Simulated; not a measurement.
# Relaxation around Sc on the Al site in AlH₃

Sc on the Al site in AlH₃, a crystal with space group Fd3̄m: charge state −1, in a supercell of 64 atoms whose total spin moment was set to 1 μB. The atoms were relaxed with PBEsol.

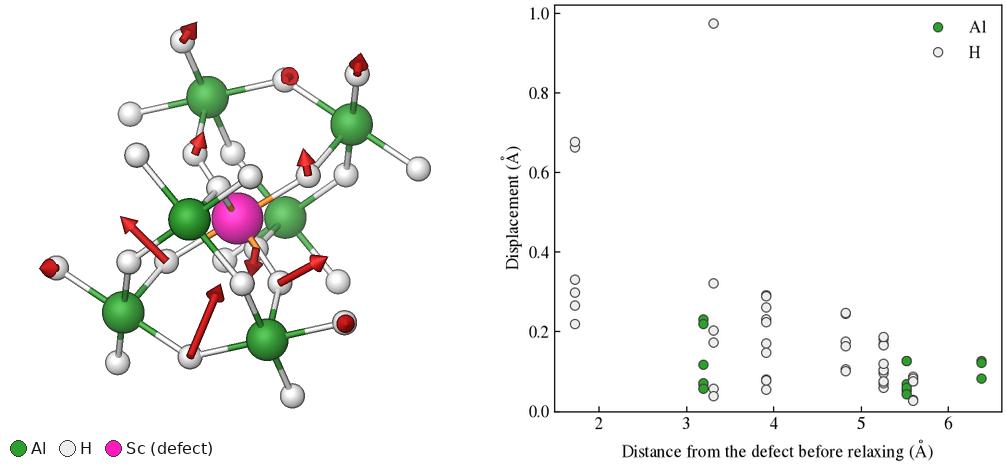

Left: the surroundings of the defect before relaxing, with arrows 2 times as long as the displacements. Right: how far each other atom moves.

The nearest neighbours of the Sc atom are six H. Their distance from it grows from 1.72 to 1.94 Å on average. Most of their motion is sideways. Sc itself leaves the site's centre by 0.14 Å. The largest displacement of another atom is 0.97 Å; beyond 4.5 Å, half the shortest distance between a defect and its periodic image, no atom moves by more than 0.25 Å.

The run (relaxation of atoms, PBEsol, spin-polarised, ScAl15H48, 64 atoms, charge -1, k-mesh 1×1×1, cutoff 420 eV) took 88 s on 2 threads of Arm Neoverse V2, shared host.
